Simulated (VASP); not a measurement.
# How the atoms of TaAs vibrate

TaAs, tetragonal, space group I4₁md (No. 109), with a = 3.439 Å and c = 11.705 Å. Drawn are three of the zone-centre modes. The arrows give direction and relative size of each atom's displacement. Modes computed with r²SCAN+rVV10 in VASP, at the computed lattice constants.

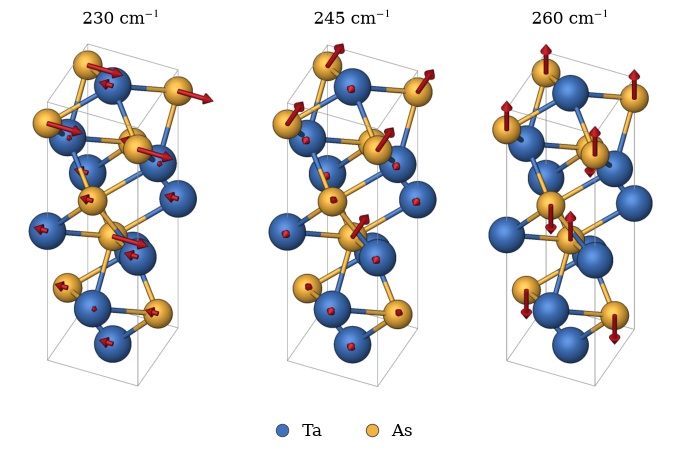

- The mode at 230 cm⁻¹ is twofold, so the motion can also point elsewhere; in it As has 73 % of the kinetic energy.
- The mode at 245 cm⁻¹ is twofold, so the motion can also point elsewhere; in it As has 77 % of the kinetic energy.
- The mode at 260 cm⁻¹: As has 99 % of the kinetic energy.

Run time: 14 min on 16 MPI ranks of Intel Xeon Platinum 8488C (Sapphire Rapids), shared host (VASP, finite displacements, r2SCAN+rVV10, TaAs, 4 atoms, k-mesh 10×10×10, cutoff 450 eV).
